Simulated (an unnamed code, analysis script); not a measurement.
# Energy of Pd against its magnetic moment

Palladium (Pd), cubic, space group Fm3̄m (No. 225); a = 3.893 Å. The total spin moment was held at a series of values, calculated in the unnamed code with the LDA functional (a plane-wave cutoff of 600 eV and 17 × 17 × 17 k-points). The second plot shows the slope dE/dM, which is the magnetic field needed to hold each moment. Energies count from the state without a moment.

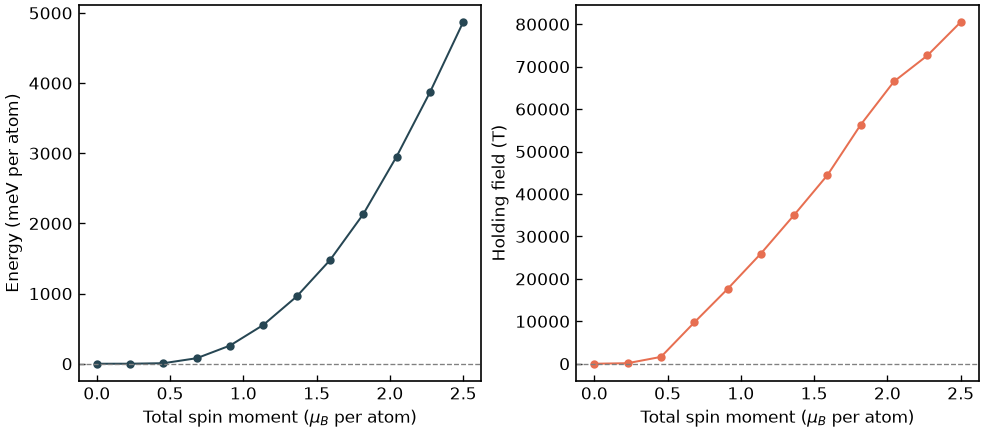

Any uniform moment costs energy: at this level the crystal isn't a ferromagnet. A moment of 0.23 μB per atom costs 0.52 meV and takes a field of about 130 T to hold. Antiferromagnetic orders need runs of their own, so this doesn't tell whether one of them lies lower.

Measured cost of this study's runs, whether or not they are used above (unnamed code, SCF, Pd, 1 atom, k-mesh 17×17×17, cutoff 600 eV), on shared hosts:

| level | hardware | runs | wall time |
| --- | --- | --- | --- |
| LDA, spin-polarised | 2 threads of Arm Neoverse V2 | 1 | 5.1 s |
| LDA | 1 thread of Arm Neoverse V2 | 2 | 2.3 to 2.7 s each |
| LDA, spin-polarised | 1 thread of Arm Neoverse V2 | 16 | 5.3 to 9.4 s each |
